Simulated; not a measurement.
# Density of states of ZnO by LDA+U, PBE+U and PBEsol+U

Zincite (ZnO), hexagonal, space group P6₃mc (No. 186), a = 3.249 Å and c = 5.206 Å. The same cell was run with LDA+U, PBE+U and PBEsol+U. Each set counts from its own valence-band top. Curves are smoothed (Gaussian, σ = 0.1 eV). An effective U acts on Zn d (6 eV).

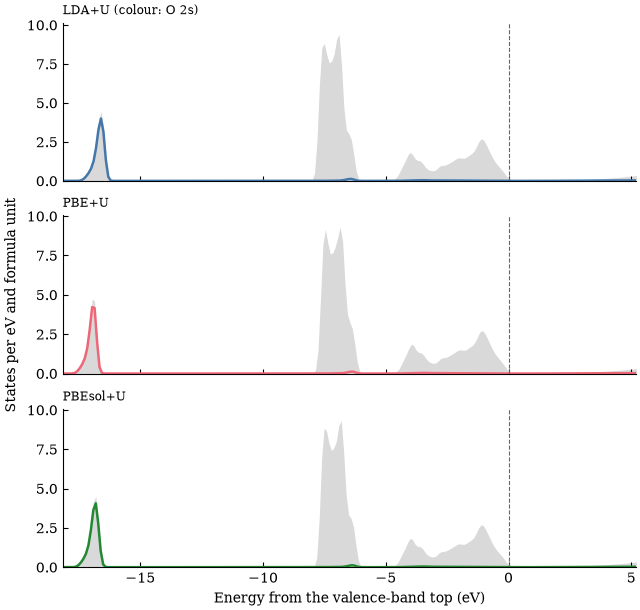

Means are taken over the group of filled bands that holds most of a shell.

| level | gap (eV) | mean energy of filled O 2s (eV) | mean energy of filled Zn 3d (eV) | mean energy of filled O 2p (eV) |
| --- | --- | --- | --- | --- |
| LDA+U | 1.21 | −16.68 | −7.13 | −2.03 |
| PBE+U | 1.29 | −16.99 | −7.06 | −2.00 |
| PBEsol+U | 1.19 | −16.91 | −7.06 | −2.02 |

PBE+U gives the widest gap, 1.29 eV, and PBEsol+U the narrowest, 1.19 eV. Counted from the valence-band top, the filled O 2s states lie at −16.68 eV on average with LDA+U and at −16.99 eV with PBE+U.

Unless a measurement is named, the values are calculated.

Run times and hardware (SCF and DOS, ZnO, 4 atoms, k-mesh 12×12×6, cutoff 420 eV, dense mesh 18×18×10), all on 4 threads of AMD EPYC 7R43 (Zen 3), shared host:

| level | wall time |
| --- | --- |
| LDA+U | 11 s |
| PBE+U | 11 s |
| PBEsol+U | 11 s |
